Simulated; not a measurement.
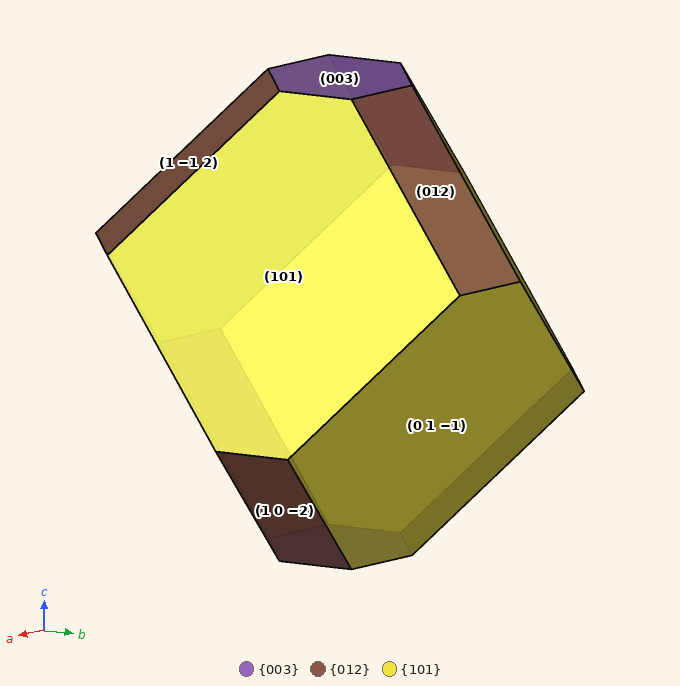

CaZn, space group R-3m (No. 166), a = 4.900 Å, b = 4.900 Å, c = 7.984 Å, α = 90.00°, β = 90.00°, γ = 120.00°. Crystal habit computed by the BFDH rule (growth rate of a face proportional to 1/d, systematic absences taken into account). This is a geometric estimate, not an energy calculation. Geometry: the structure of a calculation's input, shown in its standard cell. Forms under 0.4 % of the area are left out.

Question: Describe the habit.

Answer: It is roughly equant (blocky). Widths along a, b and c stand as 1.00 : 1.00 : 1.08.

Question: Which form makes up most of the surface, and how much?

Answer: {101}, with 6 faces and about 78 % of the area; its spacing is d = 3.747 Å.

Time and hardware: the PBEsol single point behind this (2 atoms in its input) took 7.4 s of wall time on one thread (processor not recorded). The program was a development build.
